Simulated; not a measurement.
# V_O-Pb_Li (−1) in a 81-atom cell of Li2O (Fm-3m)

Wanted: the geometry of V_O-Pb_Li at charge −1 in Li2O (Fm-3m), and the states that it brings. We take a cell of 81 host atoms with 1 site emptied and Pb put on another atom's site.

Method: plane-wave PAW DFT, PBEsol; relaxation and single points of a defect supercell at fixed charge in a uniform background.

### 1. Starting point

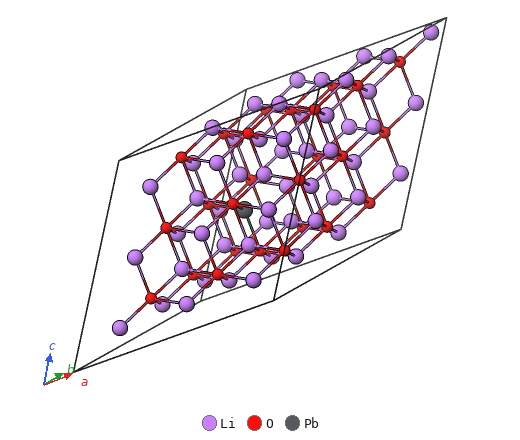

The cell as given, slightly off an axis (lithium purple, oxygen red, lead dark grey).

The cell holds 80 atoms: 53 Li, 26 O and 1 Pb. Its edges and angles: a = 9.712 Å, b = 9.712 Å, c = 9.712 Å, α = 60.0°, β = 60.0°, γ = 60.0°. It derives from Li2O (space group Fm-3m). Nearest the centre at fractional (0.625, 0.292, 0.625): Pb31 at 0.99 Å, Li62 at 1.90 Å, Li68 at 1.90 Å, Li44 at 1.90 Å, Li58 at 2.49 Å, O63 at 2.49 Å, Li40 at 2.49 Å, O45 at 2.49 Å. The cell carries charge −1.

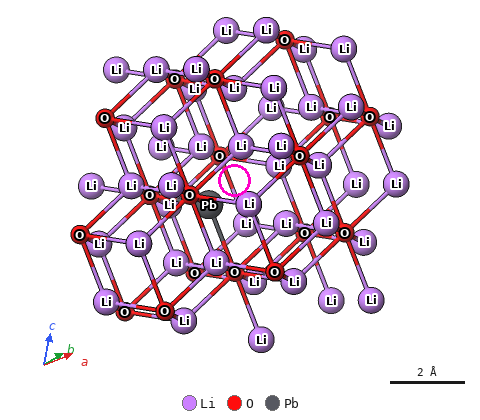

The atoms within 5 Å of the centre. A ring marks the centre wherever it is empty.

The host's dielectric constants go in as inputs: 2.94 for the electrons alone, 7.44 with the ions, from a response run on this crystal (DFPT, PBEsol) at that run's own cell.

The cell's shortest repeat is 9.7 Å.

### 2. Relaxing the atoms, PBEsol

Each atom starts 0.05 Å or so off its site in a random direction: a symmetric start keeps its symmetry, and would miss off-centre moves and Jahn–Teller distortions. Forces are taken at one point at (¼, ¼, ¼). The cell holds 1 electron more than the neutral one, with a uniform background that keeps it neutral on the whole.

Input file qm1.relax/input.yaml:

```yaml
crystal:
  lattice:
    - [0.0, 6.86718926, 6.86718926]
    - [6.86718926, 0.0, 6.86718926]
    - [6.86718926, 6.86718926, 0.0]
  atoms:
    - { symbol: Li, position: [0.25, 0.25, 0.25] }
    - { symbol: Li, position: [0.08333333, 0.08333333, 0.08333333] }
    - { symbol: O, position: [0.0, 0.0, 0.0] }
    - { symbol: Li, position: [0.25, 0.25, 0.58333333] }
    - { symbol: Li, position: [0.08333333, 0.08333333, 0.41666667] }
    - { symbol: O, position: [0.0, 0.0, 0.33333333] }
    - { symbol: Li, position: [0.25, 0.25, 0.91666667] }
    - { symbol: Li, position: [0.08333333, 0.08333333, 0.75] }
    - { symbol: O, position: [0.0, 0.0, 0.66666667] }
    - { symbol: Li, position: [0.25, 0.58333333, 0.25] }
    - { symbol: Li, position: [0.08333333, 0.41666667, 0.08333333] }
    - { symbol: O, position: [0.0, 0.33333333, 0.0] }
    - { symbol: Li, position: [0.25, 0.58333333, 0.58333333] }
    - { symbol: Li, position: [0.08333333, 0.41666667, 0.41666667] }
    - { symbol: O, position: [0.0, 0.33333333, 0.33333333] }
    - { symbol: Li, position: [0.25, 0.58333333, 0.91666667] }
    - { symbol: Li, position: [0.08333333, 0.41666667, 0.75] }
    - { symbol: O, position: [0.0, 0.33333333, 0.66666667] }
    - { symbol: Li, position: [0.25, 0.91666667, 0.25] }
    - { symbol: Li, position: [0.08333333, 0.75, 0.08333333] }
    - { symbol: O, position: [0.0, 0.66666667, 0.0] }
    - { symbol: Li, position: [0.25, 0.91666667, 0.58333333] }
    - { symbol: Li, position: [0.08333333, 0.75, 0.41666667] }
    - { symbol: O, position: [0.0, 0.66666667, 0.33333333] }
    - { symbol: Li, position: [0.25, 0.91666667, 0.91666667] }
    - { symbol: Li, position: [0.08333333, 0.75, 0.75] }
    - { symbol: O, position: [0.0, 0.66666667, 0.66666667] }
    - { symbol: Li, position: [0.58333333, 0.25, 0.25] }
    - { symbol: Li, position: [0.41666667, 0.08333333, 0.08333333] }
    - { symbol: O, position: [0.33333333, 0.0, 0.0] }
    - { symbol: Pb, position: [0.58333333, 0.25, 0.58333333] }
    - { symbol: Li, position: [0.41666667, 0.08333333, 0.41666667] }
    - { symbol: O, position: [0.33333333, 0.0, 0.33333333] }
    - { symbol: Li, position: [0.58333333, 0.25, 0.91666667] }
    - { symbol: Li, position: [0.41666667, 0.08333333, 0.75] }
    - { symbol: O, position: [0.33333333, 0.0, 0.66666667] }
    - { symbol: Li, position: [0.58333333, 0.58333333, 0.25] }
    - { symbol: Li, position: [0.41666667, 0.41666667, 0.08333333] }
    - { symbol: O, position: [0.33333333, 0.33333333, 0.0] }
    - { symbol: Li, position: [0.58333333, 0.58333333, 0.58333333] }
    - { symbol: Li, position: [0.41666667, 0.41666667, 0.41666667] }
    - { symbol: O, position: [0.33333333, 0.33333333, 0.33333333] }
    - { symbol: Li, position: [0.58333333, 0.58333333, 0.91666667] }
    - { symbol: Li, position: [0.41666667, 0.41666667, 0.75] }
    - { symbol: O, position: [0.33333333, 0.33333333, 0.66666667] }
    - { symbol: Li, position: [0.58333333, 0.91666667, 0.25] }
    - { symbol: Li, position: [0.41666667, 0.75, 0.08333333] }
    - { symbol: O, position: [0.33333333, 0.66666667, 0.0] }
    - { symbol: Li, position: [0.58333333, 0.91666667, 0.58333333] }
    - { symbol: Li, position: [0.41666667, 0.75, 0.41666667] }
    - { symbol: O, position: [0.33333333, 0.66666667, 0.33333333] }
    - { symbol: Li, position: [0.58333333, 0.91666667, 0.91666667] }
    - { symbol: Li, position: [0.41666667, 0.75, 0.75] }
    - { symbol: O, position: [0.33333333, 0.66666667, 0.66666667] }
    - { symbol: Li, position: [0.91666667, 0.25, 0.25] }
    - { symbol: Li, position: [0.75, 0.08333333, 0.08333333] }
    - { symbol: O, position: [0.66666667, 0.0, 0.0] }
    - { symbol: Li, position: [0.91666667, 0.25, 0.58333333] }
    - { symbol: Li, position: [0.75, 0.08333333, 0.41666667] }
    - { symbol: O, position: [0.66666667, 0.0, 0.33333333] }
    - { symbol: Li, position: [0.91666667, 0.25, 0.91666667] }
    - { symbol: Li, position: [0.75, 0.08333333, 0.75] }
    - { symbol: O, position: [0.66666667, 0.0, 0.66666667] }
    - { symbol: Li, position: [0.91666667, 0.58333333, 0.25] }
    - { symbol: Li, position: [0.75, 0.41666667, 0.08333333] }
    - { symbol: O, position: [0.66666667, 0.33333333, 0.0] }
    - { symbol: Li, position: [0.91666667, 0.58333333, 0.58333333] }
    - { symbol: Li, position: [0.75, 0.41666667, 0.41666667] }
    - { symbol: O, position: [0.66666667, 0.33333333, 0.33333333] }
    - { symbol: Li, position: [0.91666667, 0.58333333, 0.91666667] }
    - { symbol: Li, position: [0.75, 0.41666667, 0.75] }
    - { symbol: Li, position: [0.91666667, 0.91666667, 0.25] }
    - { symbol: Li, position: [0.75, 0.75, 0.08333333] }
    - { symbol: O, position: [0.66666667, 0.66666667, 0.0] }
    - { symbol: Li, position: [0.91666667, 0.91666667, 0.58333333] }
    - { symbol: Li, position: [0.75, 0.75, 0.41666667] }
    - { symbol: O, position: [0.66666667, 0.66666667, 0.33333333] }
    - { symbol: Li, position: [0.91666667, 0.91666667, 0.91666667] }
    - { symbol: Li, position: [0.75, 0.75, 0.75] }
    - { symbol: O, position: [0.66666667, 0.66666667, 0.66666667] }
  host:
    repeats: [3, 3, 3]
    atoms:
      - { symbol: Li, position: [0.75, 0.75, 0.75] }
      - { symbol: Li, position: [0.25, 0.25, 0.25] }
      - { symbol: O, position: [0.0, 0.0, 0.0] }
total_charge: -1
basis:
  ecutwfc: 420
  xc_grid: 2
hamiltonian:
  xc: pbesol
  pseudopotentials: { kind: paw, paw: { folder: soft_1 }, xc_functional: pbe }
kpoints:
  mp_grid: { grid: [1, 1, 1], shift: [0.25, 0.25, 0.25] }
scf:
  occupations: { method: fixed }
  max_iter: 60
output:
  forces: true
  charged_corrections:
    epsilon: 2.94
    static_epsilon: 7.44
    defect_position: [0.625, 0.291667, 0.625]
relax:
  f_tol: 0.02
  max_steps: 80
  random_displacement: { amplitude: 0.05, seed: 6905 }
checkpoint:
  write: "../qm1.relax.run"
  compress: false
  write_wavefunctions: true
  write_every: 100000
```

Run with:

```bash
dft run input.yaml --threads 4 --pin off --max-ram 7536MiB --backend cpu --events-out ev --progress --plain --runs-dir out
```

Numbers of over 12 decimals in the logs are rounded to 6 here.

What it wrote:

```text
[... repeated set-up lines and file paths are left out, and long positions are rounded to six places ...]
Engine: dft, aarch64-unknown-linux-gnu
Pseudopotentials: kind: paw
Pseudopotential: Li, paw, valence charge 3, recommended cutoff 420 eV (normal), soft_1/Li.paw
Pseudopotential: O, paw, valence charge 6, recommended cutoff 420 eV (normal), soft_1/O.paw
Pseudopotential: Pb, paw, valence charge 14, recommended cutoff 420 eV (normal), soft_1/Pb.paw
Functional definition: PBEsol
  exchange = pbesol_x
  correlation = pbesol_c
Crystal: 80 atoms, lattice volume = 647.690 Å³
Basis set: ecut = 420 eV, 12627 PW (Γ), exchange–correlation on 144×144×144 points (8 copies of the dense FFT grid, shifted against one another)
Bands: 245, of which v1, the nominal top of the filled ones, is band 165 counted from 1 (164 counted from 0)
Symmetry: 1 space group operations
k-points: 1
Non-local potential: Li, projectors of the file, l = 0: 3, l = 1: 2, l = 2: 1
Non-local potential: O, projectors of the file, l = 0: 2, l = 1: 2, l = 2: 1
Non-local potential: Pb, projectors of the file, l = 0: 2, l = 1: 2, l = 2: 2, l = 3: 1
PAW form: soft (Blöchl's): semilocal exchange-correlation on the pseudo side does not see the compensation charge
PAW frozen core: O, regenerated for the run's functional, and the local potential with it (the file was generated under x = pbe(κ = 0.804, μ = 0.219515), c = pbe(β = 0.066725))
PAW frozen core: Pb, regenerated for the run's functional, and the local potential with it (the file was generated under x = pbe(κ = 0.804, μ = 0.219515), c = pbe(β = 0.066725))
PAW one-centre angular grid: Li, 110 points (default); XC on 64 Gauss nodes
PAW one-centre angular grid: O, 110 points (default); XC on 64 Gauss nodes
PAW one-centre angular grid: Pb, 590 points (default); XC on 64 Gauss nodes
Initial density: superposition of atomic densities (chi_scale 0.1, normalization cell, long waves kept (reshape's long-wave potential 0.17 eV rms))
Initial wavefunctions: pseudopotential atomic-orbital guess
Functional: x = pbesol(κ = 0.804, μ = 0.123457), c = pbesol(β = 0.046)
SCF iter   1: F=—  HF=-37157.156813 eV  |F-HF|=—  |Δ(HF+E_count)|=         —  Δρ=5.26e-2  dr2=1.99e1  ethr=3.10e-3  ⟨swp⟩=5.0  Hψ=830  notcnv=0  defer=76
preconditioner: auto → Resta (q_TF=auto, 2.438 Å⁻¹)  ε∞=3.0  [insulator: Δε(μ)=0.113 eV  Ē_g=15.521 eV  n_scr=168 (ndim 8)  ℏωp=21.7 eV  f_vac=0.000  ε∞_Penn≈3.0]
SCF iter   2: F=—  HF=-37155.530774 eV  |F-HF|=—  |Δ(HF+E_count)|=    1.63e0  Δρ=2.79e-2  dr2=4.53e0  ethr=3.10e-3  ⟨swp⟩=3.0  Hψ=349  notcnv=0  defer=75
SCF iter   3: F=—  HF=-37156.141075 eV  |F-HF|=—  |Δ(HF+E_count)|=   6.10e-1  Δρ=1.71e-2  dr2=2.21e0  ethr=1.37e-3  ⟨swp⟩=3.0  Hψ=367  notcnv=0  defer=78
SCF iter   4: F=—  HF=-37156.328049 eV  |F-HF|=—  |Δ(HF+E_count)|=   1.87e-1  Δρ=1.07e-2  dr2=1.35e0  ethr=6.70e-4  ⟨swp⟩=4.0  Hψ=286  notcnv=0  defer=78
SCF iter   5: F=—  HF=-37156.149387 eV  |F-HF|=—  |Δ(HF+E_count)|=   1.79e-1  Δρ=3.78e-3  dr2=2.24e-1  ethr=4.08e-4  ⟨swp⟩=3.0  Hψ=288  notcnv=0  defer=78
SCF iter   6: F=—  HF=-37156.142500 eV  |F-HF|=—  |Δ(HF+E_count)|=   6.89e-3  Δρ=3.38e-3  dr2=1.73e-1  ethr=6.80e-5  ⟨swp⟩=3.0  Hψ=253  notcnv=0  defer=78
SCF iter   7: F=—  HF=-37156.142051 eV  |F-HF|=—  |Δ(HF+E_count)|=   4.49e-4  Δρ=3.60e-3  dr2=2.05e-1  ethr=5.24e-5  ⟨swp⟩=3.0  Hψ=256  notcnv=0  defer=78
SCF iter   8: F=—  HF=-37156.138180 eV  |F-HF|=—  |Δ(HF+E_count)|=   3.87e-3  Δρ=9.69e-4  dr2=1.07e-2  ethr=5.24e-5  ⟨swp⟩=1.0  Hψ=170  notcnv=0  defer=78
SCF iter   9: F=—  HF=-37156.139698 eV  |F-HF|=—  |Δ(HF+E_count)|=   1.52e-3  Δρ=1.24e-3  dr2=2.35e-2  ethr=3.25e-6  ⟨swp⟩=3.0  Hψ=259  notcnv=0  defer=78
SCF iter  10: F=—  HF=-37156.140474 eV  |F-HF|=—  |Δ(HF+E_count)|=   7.76e-4  Δρ=1.68e-3  dr2=4.59e-2  ethr=3.25e-6  ⟨swp⟩=2.0  Hψ=173  notcnv=0  defer=78
SCF iter  11: F=—  HF=-37156.139880 eV  |F-HF|=—  |Δ(HF+E_count)|=   5.94e-4  Δρ=1.07e-3  dr2=1.82e-2  ethr=3.25e-6  ⟨swp⟩=1.0  Hψ=170  notcnv=0  defer=78
SCF iter  12: F=—  HF=-37156.139538 eV  |F-HF|=—  |Δ(HF+E_count)|=   3.42e-4  Δρ=3.59e-4  dr2=2.08e-3  ethr=3.25e-6  ⟨swp⟩=1.0  Hψ=170  notcnv=0  defer=78
SCF iter  13: F=—  HF=-37156.139989 eV  |F-HF|=—  |Δ(HF+E_count)|=   4.51e-4  Δρ=4.69e-5  dr2=2.58e-5  ethr=6.30e-7  ⟨swp⟩=2.0  Hψ=177  notcnv=0  defer=78
SCF iter  14: F=-37156.139980 eV  HF=-37156.139984 eV  |F-HF|=3.60e-6  |Δ(HF+E_count)|=   5.43e-6  Δρ=1.94e-5  dr2=5.41e-6  ethr=3.03e-9  ⟨swp⟩=5.0  Hψ=687  notcnv=0
SCF 1 converged in 14 iterations: F = -37156.139980 eV  dr2 = 5.41e-6
  greatest PAW one-centre occupation: 1.000 electrons in one spin orbital (limit 2), on the Li atom at site 34 (counted from 0), in its partial waves of l = 0
relax step   1: F+E_penalty+E_count = -37156.13998040 eV  Δ(F+E_penalty+E_count) = +0.000e0 eV  max|allowed force component| = 5.514e0 eV/Å  Δτ_max = 0.0000 Å  (14 SCF iters, dr2 threshold 1.00e-5 eV, accepted)
[... the SCF cycles and remarks between the steps are left out from here to the last step ...]
relax step   2: F+E_penalty+E_count = -37160.68908073 eV  Δ(F+E_penalty+E_count) = -4.549e0 eV  max|allowed force component| = 2.596e0 eV/Å  Δτ_max = 0.1844 Å  (19 SCF iters, dr2 threshold 1.00e-4 eV, accepted)
relax step   3: F+E_penalty+E_count = -37162.47206318 eV  Δ(F+E_penalty+E_count) = -1.783e0 eV  max|allowed force component| = 1.151e0 eV/Å  Δτ_max = 0.1993 Å  (7 SCF iters, dr2 threshold 1.00e-4 eV, accepted)
relax step   4: F+E_penalty+E_count = -37163.23173297 eV  Δ(F+E_penalty+E_count) = -7.597e-1 eV  max|allowed force component| = 5.802e-1 eV/Å  Δτ_max = 0.1951 Å  (7 SCF iters, dr2 threshold 1.00e-4 eV, accepted)
relax step   5: F+E_penalty+E_count = -37163.43249637 eV  Δ(F+E_penalty+E_count) = -2.008e-1 eV  max|allowed force component| = 3.821e-1 eV/Å  Δτ_max = 0.0895 Å  (6 SCF iters, dr2 threshold 6.62e-5 eV, accepted)
relax step   6: F+E_penalty+E_count = -37163.64802120 eV  Δ(F+E_penalty+E_count) = -2.155e-1 eV  max|allowed force component| = 4.046e-1 eV/Å  Δτ_max = 0.2000 Å  (7 SCF iters, dr2 threshold 3.71e-5 eV, accepted)
relax step   7: F+E_penalty+E_count = -37163.69383036 eV  Δ(F+E_penalty+E_count) = -4.581e-2 eV  max|allowed force component| = 1.331e-1 eV/Å  Δτ_max = 0.0576 Å  (5 SCF iters, dr2 threshold 7.10e-5 eV, accepted)
relax step   8: F+E_penalty+E_count = -37163.64503072 eV  Δ(F+E_penalty+E_count) = +4.880e-2 eV  max|allowed force component| = 4.332e-1 eV/Å  Δτ_max = 0.2000 Å  (9 SCF iters, dr2 threshold 1.92e-6 eV, rejected (line search))
relax step   9: F+E_penalty+E_count = -37163.70957192 eV  Δ(F+E_penalty+E_count) = -1.574e-2 eV  max|allowed force component| = 7.512e-2 eV/Å  Δτ_max = 0.0890 Å  (9 SCF iters, accepted)
relax step  10: F+E_penalty+E_count = -37163.71443133 eV  Δ(F+E_penalty+E_count) = -4.859e-3 eV  max|allowed force component| = 4.101e-2 eV/Å  Δτ_max = 0.0232 Å  (7 SCF iters, dr2 threshold 6.11e-7 eV, accepted)
relax step  11: F+E_penalty+E_count = -37163.71764699 eV  Δ(F+E_penalty+E_count) = -3.216e-3 eV  max|allowed force component| = 4.433e-2 eV/Å  Δτ_max = 0.0255 Å  (7 SCF iters, dr2 threshold 5.01e-7 eV, accepted)
relax step  12: F+E_penalty+E_count = -37163.72288672 eV  Δ(F+E_penalty+E_count) = -5.240e-3 eV  max|allowed force component| = 5.360e-2 eV/Å  Δτ_max = 0.0567 Å  (8 SCF iters, dr2 threshold 5.86e-7 eV, accepted)
relax step  13: F+E_penalty+E_count = -37163.69592902 eV  Δ(F+E_penalty+E_count) = +2.696e-2 eV  max|allowed force component| = 2.985e-1 eV/Å  Δτ_max = 0.1950 Å  (9 SCF iters, dr2 threshold 2.87e-6 eV, rejected (line search))
relax step  14: F+E_penalty+E_count = -37163.73413302 eV  Δ(F+E_penalty+E_count) = -1.125e-2 eV  max|allowed force component| = 6.983e-2 eV/Å  Δτ_max = 0.0462 Å  (10 SCF iters, accepted)
relax step  15: F+E_penalty+E_count = -37163.74563065 eV  Δ(F+E_penalty+E_count) = -1.150e-2 eV  max|allowed force component| = 5.524e-2 eV/Å  Δτ_max = 0.1000 Å  (8 SCF iters, dr2 threshold 4.88e-6 eV, accepted)
relax step  16: F+E_penalty+E_count = -37163.74792281 eV  Δ(F+E_penalty+E_count) = -2.292e-3 eV  max|allowed force component| = 3.108e-2 eV/Å  Δτ_max = 0.0149 Å  (6 SCF iters, dr2 threshold 1.91e-6 eV, accepted)
SCF iter   1: F=—  HF=-37163.748460 eV  |F-HF|=—  |Δ(HF+E_count)|=         —  Δρ=7.38e-4  dr2=5.09e-3  ethr=1.35e-5  ⟨swp⟩=5.0  Hψ=483  notcnv=0  defer=78
SCF iter   2: F=—  HF=-37163.747912 eV  |F-HF|=—  |Δ(HF+E_count)|=   5.49e-4  Δρ=3.97e-4  dr2=8.60e-4  ethr=1.54e-6  ⟨swp⟩=2.0  Hψ=340  notcnv=0  defer=78
SCF iter   3: F=—  HF=-37163.747841 eV  |F-HF|=—  |Δ(HF+E_count)|=   7.01e-5  Δρ=1.80e-4  dr2=1.43e-4  ethr=2.61e-7  ⟨swp⟩=2.0  Hψ=282  notcnv=0  defer=77
SCF iter   4: F=—  HF=-37163.747860 eV  |F-HF|=—  |Δ(HF+E_count)|=   1.83e-5  Δρ=7.49e-5  dr2=2.44e-5  ethr=4.32e-8  ⟨swp⟩=2.0  Hψ=282  notcnv=0  defer=75
SCF iter   5: F=—  HF=-37163.748462 eV  |F-HF|=—  |Δ(HF+E_count)|=   6.02e-4  Δρ=1.73e-5  dr2=1.82e-6  ethr=7.41e-9  ⟨swp⟩=2.0  Hψ=282  notcnv=0  defer=75
SCF iter   6: F=—  HF=-37163.748462 eV  |F-HF|=—  |Δ(HF+E_count)|=   1.57e-7  Δρ=6.29e-6  dr2=2.05e-7  ethr=5.52e-10  ⟨swp⟩=2.0  Hψ=282  notcnv=0  defer=75
SCF iter   7: F=-37163.748462 eV  HF=-37163.748462 eV  |F-HF|=2.40e-8  |Δ(HF+E_count)|=   2.78e-8  Δρ=2.94e-6  dr2=5.07e-8  ethr=3.03e-11  ⟨swp⟩=4.0  Hψ=659  notcnv=0
SCF 17 converged in 7 iterations: F = -37163.748462 eV  dr2 = 5.07e-8
relax step  17: F+E_penalty+E_count = -37163.74846195 eV  Δ(F+E_penalty+E_count) = -5.391e-4 eV  max|allowed force component| = 1.373e-2 eV/Å  Δτ_max = 0.0131 Å  (7 SCF iters, accepted)
NSCF: frozen V_eff on 1 k-points
the band table was solved once a step of the walk had ended and its energy, with any forces and stress, was formed, with the checks that follow a solve (1161 applications of the Hamiltonian). They found nothing against the state; [...]
SCF converged after 7 iterations
Free energy (F): -37163.748462 eV
Harris-Foulkes:  -37163.748462 eV  (|F-HF|=2.40e-8)
Internal energy: -37163.748462 eV  (E = F + TS)
E sigma→0 (E₀):  -37163.748462 eV
Fermi energy:    6.680194 eV
--- Per-component energies (eV) ---
  E_band       = -4478.847861
  E_kinetic    = 5671.913130
  E_local      = -15941.696229  (includes V_loc(G=0)·N_el)
  E_nonlocal   = 668.421518
  E_hartree    = 5303.355647
  E_xc         = -2580.622158
  E_vxc        = -3198.498414  (∫ρ·V_xc dr)
  E_paw        = -15534.267214  (= ΣΔE_a)
  E_vpaw       = -2285.732841  (= ΣTr[D̂ρ^β])
  E_aug_tail   = 0.034834  (compensation charges beyond the density's cutoff)
  E_ewald      = -14751.867645
  E_core_change = 0.979656  (= ΣΔE_core)
  E_smearing   = -0.000000  (= −TS)
  E_closure    = -0.000000  (closes the sum)
  E_deformation_potential = -18.112624  (in the stress; not in F)
  Σ components = -37163.748462   (vs F -37163.748462, Δ=0.00e0)
--- Forces (eV/Å), atoms counted from 1 ---
  atom   1  Li     0.00258974    -0.00148259     0.00025511
  atom   2  Li    -0.00196355     0.00015082    -0.00144325
  [... 28 atoms left out ...]
  atom  31  Pb    -0.00332086     0.00339366     0.01372585
  [... 2 atoms left out ...]
  atom  34  Li    -0.00018877     0.00015596     0.00153513
  [... 5 atoms left out ...]
  atom  40  Li     0.00180934     0.00242386     0.00211527
  [... 3 atoms left out ...]
  atom  44  Li    -0.00334581    -0.00342879    -0.00262424
  atom  45  O      0.00276289    -0.00499579    -0.00903537
  [... 12 atoms left out ...]
  atom  58  Li    -0.00126307     0.00232689     0.00151036
  [... 3 atoms left out ...]
  atom  62  Li    -0.00270287     0.00263234     0.00256616
  atom  63  O      0.00277901     0.00057207    -0.00053952
  [... 4 atoms left out ...]
  atom  68  Li     0.00336469     0.00940632    -0.00768245
  atom  69  O      0.00264672     0.00455942     0.00503688
  [... 11 atoms left out ...]
  max |Σ_I F_I| component: 7.24e-5 eV/Å
--- Charged-cell corrections in eV (Makov–Payne, q = -1.000 e, ε = 7.440) ---
  F (periodic)     = -37163.748462  (uncorrected; the corrections below are reported, never added to it)
  E_corr1          = +0.323047  (monopole, q²α_M/2εL)
  F Makov-Payne    = -37163.425415  (F + E_corr1; no measured alignment; for a localised charge, not one spread in a band: unchecked)
  no potential alignment in this run, which stands beside a crystal: run the host's input off dft write-host-input, and read the two finished runs by dft place-levels (neither reads a slab, a wire or a sheet, whose cell leaves a vacuum)
--- Band table (eV) ---
  k-point 0: bands = ["-39.1214", "-39.1015", "-39.0272", "-39.0162", [... 237 left out ...] "16.5285", "16.5533", "16.5885", "16.6415"]
--- Relaxed structure (17 steps of the walk, 15 accepted, 0 SCFs on fresh bases) ---
  F+E_penalty+E_count = -37163.74846195 eV   max|allowed force component| = 1.373e-2 eV/Å
  atoms:
    - { symbol: Li, position: [0.248162, 0.244743, 0.255930] }
    - { symbol: Li, position: [0.085734, 0.078957, 0.081639] }
    [... 28 atoms left out ...]
    - { symbol: Pb, position: [0.616822, 0.315013, 0.613860] }
    [... 2 atoms left out ...]
    - { symbol: Li, position: [0.577547, 0.239057, 0.930613] }
    [... 5 atoms left out ...]
    - { symbol: Li, position: [0.567236, 0.611353, 0.572905] }
    [... 3 atoms left out ...]
    - { symbol: Li, position: [0.350385, 0.453452, 0.784093] }
    - { symbol: O, position: [0.318688, 0.336023, 0.684708] }
    [... 12 atoms left out ...]
    - { symbol: Li, position: [0.928024, 0.236777, 0.584288] }
    [... 3 atoms left out ...]
    - { symbol: Li, position: [0.763461, 0.030486, 0.768381] }
    - { symbol: O, position: [0.676263, -0.047602, 0.682268] }
    [... 4 atoms left out ...]
    - { symbol: Li, position: [0.768367, 0.451604, 0.335166] }
    - { symbol: O, position: [0.683311, 0.344213, 0.276366] }
    [... 11 atoms left out ...]
```

Elapsed: 1.8 min, on 4 threads of Arm Neoverse V2, shared host; peak memory 1.3 GiB; 6.8 min of CPU time.

(Part 1 of 2 ends here.)

[Logs are printed without paths, hosts, clocks, repeated set-up lines and the standing remarks that a program may print on its own settings, such as how far it seeks lower states.]

[Hosts, paths, dates, database ids (printed as entryN), source tags and the programs' standing remarks are cut or masked in the printed files.]

[A defect's name tells the site on which it was built; relaxed atoms can leave that site.]

[For some hosts the program warned that the k-mesh of the response run may be too coarse for force constants and the static dielectric constant; such warnings are not shown here.]
